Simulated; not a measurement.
# TlSbTe₂ in the zone of its parent lattice

TlSbTe₂ in the trigonal space group R3̄m, a = 4.425 Å and c = 23.303 Å. Its primitive cell is twice as large as that of a simpler lattice with two atoms a cell, if the elements that take turns on its sites are counted as one. The map shows how much of each wave vector k of the small cell the states hold. For this picture levels are drawn 120 meV wide (full width at half height); bright means much weight. Calculated with the LDA functional (a plane-wave cutoff of 420 eV and 6 × 6 × 6 k-points). Zero is the Fermi level. Labels are those of the small cell's zone, taken as ideal and cubic; the true cell is far from cubic, so points that a cubic lattice makes alike can differ here.

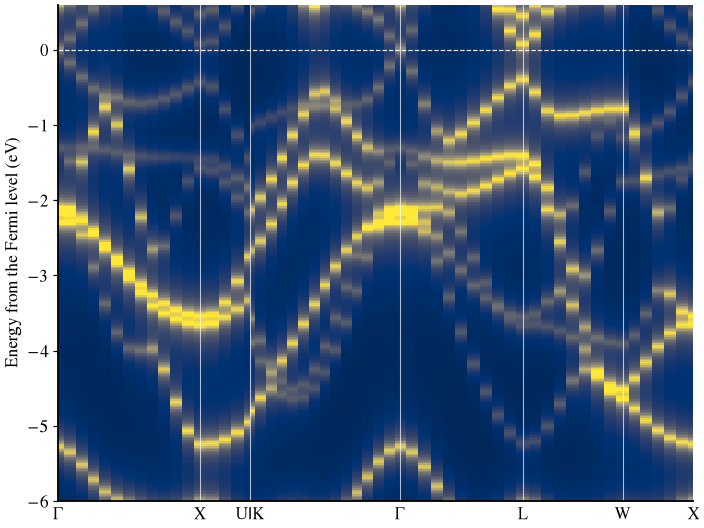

Between −5.0 eV and the Fermi level, 59 % of the weight lies in levels that hold at least 0.8 of a state (levels at one energy counted together), and 19 % in levels under half. Some bands run through, others break up into pieces. Deeper bands aren't counted, and may be mixed less or more.

Counted by oxidation states this would be a semiconductor: LDA makes gaps too small and may have closed this one, or nearly so. Spin–orbit coupling is left out. It splits the 6p states of Tl by over 1 eV, so the real states there look different.

The run (SCF, states at listed k-points, bands and DOS, LDA, TlSbTe2, 4 atoms, k-mesh 6×6×6, cutoff 420 eV, dense mesh 10×10×10) took 16 s on 4 threads of Arm Neoverse V1, shared host.
